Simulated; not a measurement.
# A hop: V_K in K₂TiF₆

A K vacancy in K₂TiF₆ (P3̄m1), in a supercell of 54 atoms with charge −1. A path for a K atom between two relaxed sites was found by the nudged elastic band method with five images, the highest of which climbs to the saddle (PBEsol). Points are images; the line only guides the eye.

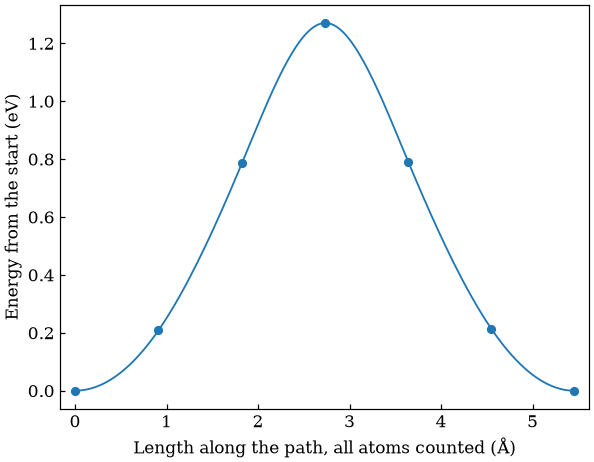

The barrier is 1.27 eV, the same both ways to within 0.01 eV. At the highest image the moving K atom is 2.39 Å from its nearest neighbour, an F atom, against 2.82 Å at the start. With an assumed attempt frequency of 10¹³ per second, that means less than one hop in a quarter of an hour at 400 K. No image-charge correction is applied; it largely cancels along a path at fixed charge.

Values given without a source come from calculations.

Run time: 7 min on 4 threads of Arm Neoverse V2, shared host (nudged elastic band, PBEsol, K11Ti6F36, 53 atoms, charge -1, k-mesh 1×1×1, cutoff 420 eV).
